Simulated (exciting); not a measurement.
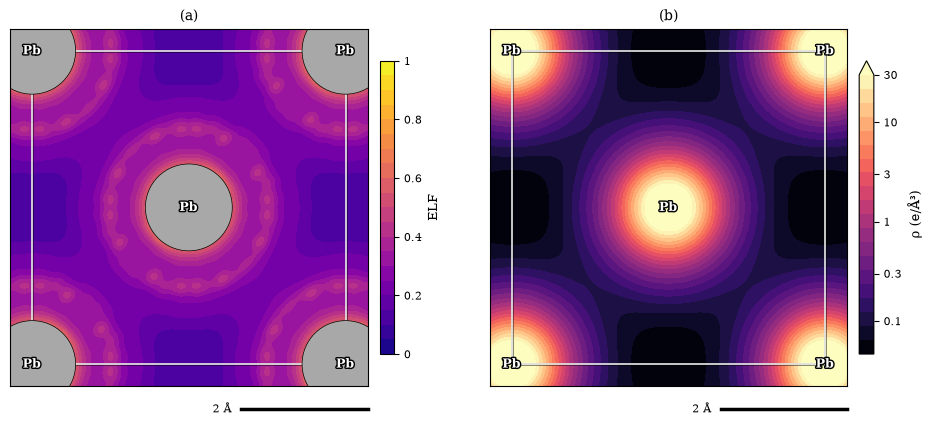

The picture shows: Pb. (a) electron localisation function; (b) total electron density on the (001) plane of the conventional cell. Grey discs cover the atomic cores in the ELF map.

Space group Fm-3m; spin-polarised.

The calculation used exciting Kohn-Sham DFT of a periodic cell, revPBE, all-electron LAPW+lo, shipped species files in exciting.

Question: Read the bonding off the picture.

Answer: The plane passes through Pb nuclei. Pb–Pb (3.50 Å): ρ at the midpoint is about 0.12 e/Å³; the ELF is about 0.25 at the midpoint: no localised pair shows between them. Between the atoms the lowest density in this plane is 0.05 e/Å³.

The exciting run behind this needed 74 s on one thread of Arm Neoverse V1. The command was `OMP_NUM_THREADS=1 exciting_smp`. The host was shared with other jobs, which can slow a run.
